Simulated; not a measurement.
**[TcOF4]-: single points with varied inputs**

How do the results and run time of [TcOF4]- respond when the settings are drawn wide?

The runs use an electronic-structure code, Gaussian basis; the settings change from run to run.

2 further runs of the same task are left out: 2 set aside as unsound or not needed. Runs told in other sessions of the task aren't counted.

## (1) The relaxed structure

The structure was relaxed beforehand with PBE0-D4/def2-SVPD. Tc takes a core potential in def2 sets; no spin-orbit term is included.

6 atoms, charge -1, spin multiplicity 1.

Atoms are counted from 1 here; the program's logs count them from 0.

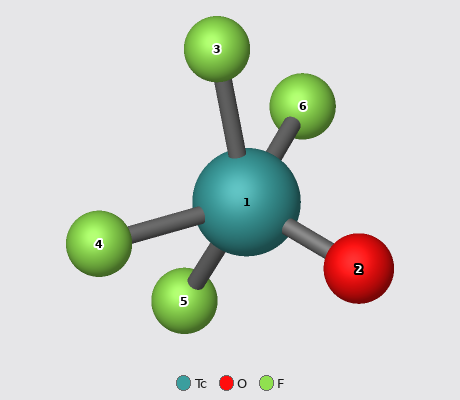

The structure; technetium teal, oxygen red, fluorine green; atoms are numbered from 1 in the order of the file.

## (2) r2SCAN50/def2-TZVPP

Options: atoms shaken by 0.15 Å, D3(BJ) dispersion.

in.yaml

```yaml
crystal:
  periodic: [false, false, false]
  atoms:
    - {symbol: Tc, position_ang: [0.192401, -0.118028, 0.280558]}
    - {symbol: O, position_ang: [0.146474, -0.098145, 1.577126]}
    - {symbol: F, position_ang: [1.928440, -0.055589, -0.664772]}
    - {symbol: F, position_ang: [0.276436, 1.819140, -0.594469]}
    - {symbol: F, position_ang: [-1.729100, 0.158099, -0.750991]}
    - {symbol: F, position_ang: [0.049874, -1.830115, -0.826465]}
basis:
  gaussian: {orbitals: def2-TZVPP}
total_charge: -1
hamiltonian: {xc: {name: r2SCAN50}, dispersion: d3bj}
scf: {omitted_lower_state_checks: [starts]}
```

The run is started by

```console
dft run in.yaml --threads 4 --pin off --events-out ev --progress --plain --max-ram 3916MiB
```

What it wrote:

```text
Warning: the engine holds no damping parameters fitted to this dispersion correction and functional, so the run takes those fitted to r2scan50 beside the three-body term, which d3bj leaves out (hamiltonian.dispersion, under Limitations)
Functional definition: r2SCAN50
  name "r2SCAN50"
  cite "Bursch, Neugebauer, Ehlert & Grimme, J. Chem. Phys. 156, 134105 (2022) doi:10.1063/5.0086040"
  cite "Furness, Kaplan, Ning, Perdew & Sun, J. Phys. Chem. Lett. 11, 8208 (2020) doi:10.1021/acs.jpclett.0c02405"
  cite "Furness, Kaplan, Ning, Perdew & Sun, J. Phys. Chem. Lett. 11, 9248 (2020) doi:10.1021/acs.jpclett.0c03077"
  parent r2scan
  parameter a = 0.5
  parameter k0 = 0.174
  parameter k1 = 0.065
  parameter a1 = 4.9479
  exchange = (1 - a)*r2scan_x(k0 = k0, k1 = k1, a1 = a1) + a*exact_x
  correlation = r2scan_c
these checks for a lower state are left out or cut short: starts
1322 factors; their error is unknown
mean field evaluation 1: about -15100.9480 eV, gradient 5.9e1 eV
mean field evaluation 2: about -15082.1910 eV, gradient 1.3e2 eV
mean field evaluation 4: about -15106.7094 eV, gradient 5.9e0 eV
mean field evaluation 8: about -15106.7621 eV, gradient 1.7e-1 eV
mean field evaluation 16: about -15106.9156 eV, gradient 1.1e-3 eV
mean field -15106.91556343 eV, -555.1689071210 hartree, gradient 8.3e-5 eV, S^2 0.000000; 0 other end points of the search recorded, 0 dependent functions left out
reference -15106.91558070 eV, -555.1689077556 hartree; 30, 30 occupied and 181, 181 virtual orbitals, 1322 factors
Total energy: -15106.95860576 eV, -555.1704888974 hartree
Checks for a lower state left out: starts
```

Wall time 4.1 s (4 threads of Arm Neoverse V2, shared host).

## (3) B3LYP/cc-pVTZ-DK

Set apart from the defaults: multiplicity 3.

in.yaml

```yaml
crystal:
  periodic: [false, false, false]
  atoms:
    - {symbol: Tc, position_ang: [0.000350, -0.000671, 0.170546]}
    - {symbol: O, position_ang: [0.003675, -0.007064, 1.794769]}
    - {symbol: F, position_ang: [1.786812, 0.013592, -0.495859]}
    - {symbol: F, position_ang: [-0.012675, 1.790562, -0.483360]}
    - {symbol: F, position_ang: [-1.788856, -0.009729, -0.488567]}
    - {symbol: F, position_ang: [0.010694, -1.786690, -0.497529]}
basis:
  gaussian: {orbitals: cc-pVTZ-DK}
total_charge: -1
magnetization: {spin_polarized: true, initial_magnetization: 2}
hamiltonian: {xc: {name: B3LYP}}
scf: {omitted_lower_state_checks: [starts]}
```

The command is unchanged.

What it wrote, shortened:

```text
Functional definition: B3LYP
  name "B3LYP"
  cite "Stephens, Devlin, Chabalowski & Frisch, J. Phys. Chem. 98, 11623 (1994) doi:10.1021/j100096a001"
  cite "Becke, Phys. Rev. A 38, 3098 (1988) doi:10.1103/PhysRevA.38.3098"
  cite "Lee, Yang & Parr, Phys. Rev. B 37, 785 (1988) doi:10.1103/PhysRevB.37.785"
  cite "Vosko, Wilk & Nusair, Can. J. Phys. 58, 1200 (1980) doi:10.1139/p80-159"
[...]
1490 factors; their error is unknown
[...]
mean field -129548.26227779 eV, -4760.8108277426 hartree, gradient 5.7e-6 eV, S^2 2.006813; 0 other end points of the search recorded, 0 dependent functions left out
reference -129548.26259138 eV, -4760.8108392668 hartree; 45, 43 occupied and 182, 184 virtual orbitals, 1490 factors
Total energy: -129548.26259138 eV, -4760.8108392668 hartree
Relativity: scalar
Checks for a lower state left out: starts
```

It took 27 s on 4 threads of Arm Neoverse V2, shared host; peak memory 1.6 GiB.

⟨S²⟩ 2.007.

## (4) wB97M-V/x2c-TZVPPall

Options: atoms shaken by 0.08 Å.

in.yaml

```yaml
crystal:
  periodic: [false, false, false]
  atoms:
    - {symbol: Tc, position_ang: [0.061913, 0.073136, -0.020486]}
    - {symbol: O, position_ang: [-0.069247, -0.016230, 1.690400]}
    - {symbol: F, position_ang: [1.753884, -0.136613, -0.445717]}
    - {symbol: F, position_ang: [-0.048871, 1.808049, -0.569219]}
    - {symbol: F, position_ang: [-1.850701, 0.150375, -0.434984]}
    - {symbol: F, position_ang: [-0.026040, -1.834181, -0.620689]}
basis:
  gaussian: {orbitals: x2c-TZVPPall}
total_charge: -1
hamiltonian: {xc: {name: wB97M-V}}
scf: {omitted_lower_state_checks: [starts]}
output: {forces: true}
```

Same command.

What it wrote, shortened:

```text
Functional definition: wB97M-V
  name "wB97M-V"
  cite "Mardirossian & Head-Gordon, J. Chem. Phys. 144, 214110 (2016) doi:10.1063/1.4952647"
  cite "Becke, J. Chem. Phys. 107, 8554 (1997) doi:10.1063/1.475007"
  cite "Vydrov & Van Voorhis, J. Chem. Phys. 133, 244103 (2010) doi:10.1063/1.3521275"
  # Of w^i u^j: cxij and so on, Table III.
[...]
  gx(w, u) = 1 - cx + cx01*u + cx10*w
  gss(w, u) = css00 + css04*u^4 + css10*w + css20*w^2 + css43*w^4*u^3
  gos(w, u) = cos00 + cos10*w + (cos20 + cos21*u)*w^2 + (cos60 + cos61*u)*w^6
[...]
      + integral(e_c_pw_mod_opposite_spin*gos(b97_w_opposite, b97_u_opposite)) + vv10(b, c)
[...]
1393 factors; their error is unknown
216 factors; integrals over basis functions are off by at most 1.5e-4 eV
[...]
mean field -129537.47995284 eV, -4760.4145846094 hartree, gradient 7.8e-5 eV, S^2 0.000000; 0 other end points of the search recorded, 0 dependent functions left out
[...]
reference -129537.48003901 eV, -4760.4145877762 hartree; 44, 44 occupied and 190, 190 virtual orbitals, 1393 factors
Total energy: -129537.48003901 eV, -4760.4145877762 hartree
Relativity: scalar
Atom 0 at     0.061913     0.073136    -0.020486 Å, force    -7.576504    -4.449644     7.988443 eV/Å
Atom 1 at    -0.069247    -0.016230     1.690400 Å, force     0.947148     0.585535    -4.743566 eV/Å
Atom 2 at     1.753884    -0.136613    -0.445717 Å, force     4.877605     0.229775    -1.768417 eV/Å
Atom 3 at    -0.048871     1.808049    -0.569219 Å, force     0.818265     2.057947    -1.048575 eV/Å
Atom 4 at    -1.850701     0.150375    -0.434984 Å, force     0.654180     0.063386    -0.479363 eV/Å
Atom 5 at    -0.026040    -1.834181    -0.620689 Å, force     0.279306     1.513001     0.051478 eV/Å
Dipole moment:     0.346370     0.249779     0.047695 e Å
Checks for a lower state left out: starts
```

Run time: 19 s. Hardware: 4 threads of Arm Neoverse V2, shared host; peak memory 0.98 GiB.

Largest force 11.875 eV/Å.

## (5) All runs side by side

| level | charge | multiplicity | geometry | functions | energy (eV) | time |
| --- | --- | --- | --- | --- | --- | --- |
| r2SCAN50/def2-TZVPP | -1 | 1 | shaken | 211 | -15106.959 | 4.1 s |
| B3LYP/cc-pVTZ-DK | -1 | 3 | relaxed | 227 | -129548.263 | 27 s |
| wB97M-V/x2c-TZVPPall | -1 | 1 | shaken | 234 | -129537.480 | 19 s |

## (6) Results

| quantity | value |
| --- | --- |
| runs | 3 |
| quickest | r2SCAN50/def2-TZVPP, 4.1 s |
| slowest | B3LYP/cc-pVTZ-DK, 27 s |

In words: The runs differ in state or geometry as well as level, so their energies can't be set against each other. Run time spans a factor of 6, from r2SCAN50/def2-TZVPP to B3LYP/cc-pVTZ-DK. The jobs differ in tasks and options as well as level.
